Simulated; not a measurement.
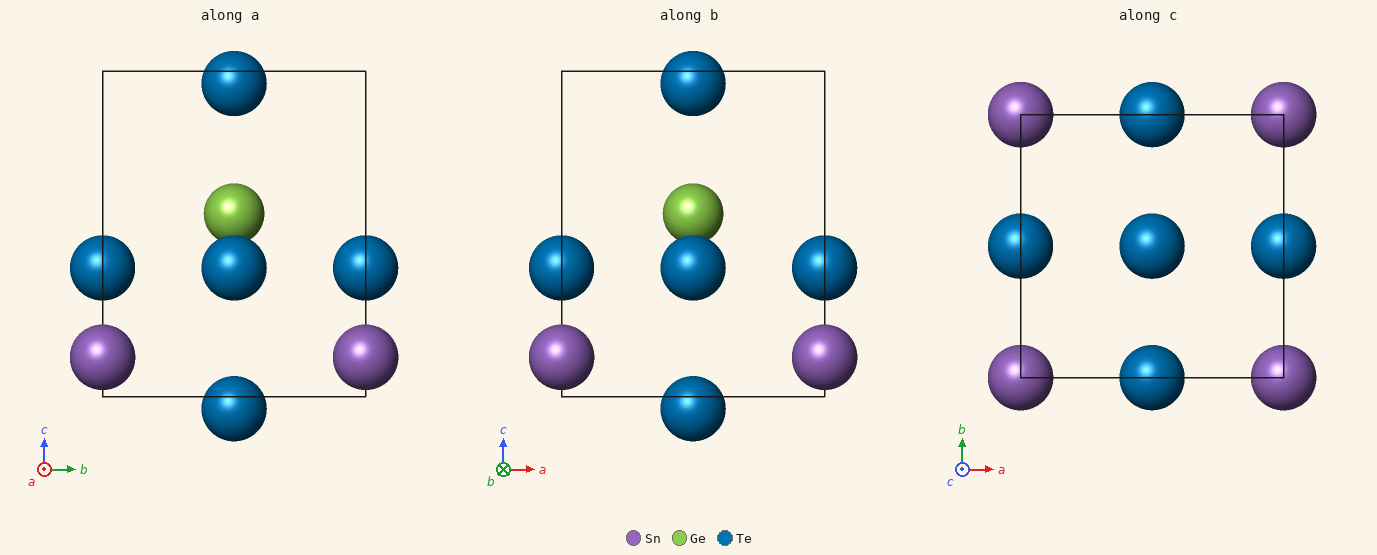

An orthographic spheres-only view of the structure, along the a axis, along the b axis and along the c axis. Atoms at the boundary of the conventional unit cell (the box) are drawn once for each face, edge or corner they touch.

Lattice parameters: a = 5.2293 Å, b = 5.2293 Å, c = 6.4645 Å, α = 90.000°, β = 90.000°, γ = 90.000°.

Q: Express the structure as a CIF in P1 with every atom of the cell, with free fractional coordinates to two decimals.

A:
```cif
data_structure
_symmetry_space_group_name_H-M 'P 1'
_symmetry_Int_Tables_number 1
_cell_length_a 5.2293
_cell_length_b 5.2293
_cell_length_c 6.4645
_cell_angle_alpha 90.000
_cell_angle_beta 90.000
_cell_angle_gamma 90.000
_cell_volume 176.77
loop_
_atom_site_label
_atom_site_type_symbol
_atom_site_fract_x
_atom_site_fract_y
_atom_site_fract_z
_atom_site_occupancy
Sn1 Sn 0.00 0.00 0.12 1
Ge1 Ge 0.50 0.50 0.56 1
Te1 Te 0.50 0.00 0.40 1
Te2 Te 0.50 0.50 0.96 1
Te3 Te 0.00 0.50 0.40 1
```

The structure was taken from a structure type filled with these elements by a generator (whether the compound takes this form wasn't checked). The picture shows the end point of a geometry optimisation with DFT PBE, scalar-relativistic, plane waves, PAW.

The PBE cell relaxation behind this (5 atoms in its input) took 9.6 min of wall time on one thread of Intel Xeon at 2.5 GHz (Skylake/Cascade Lake), with a peak memory of 0.68 GiB. The command was `dft run input.yaml --threads 1 --pin off --max-ram 2560MiB --backend cpu --events-out ev --progress --plain --runs-dir out`. The host was shared, and the program was a development build.
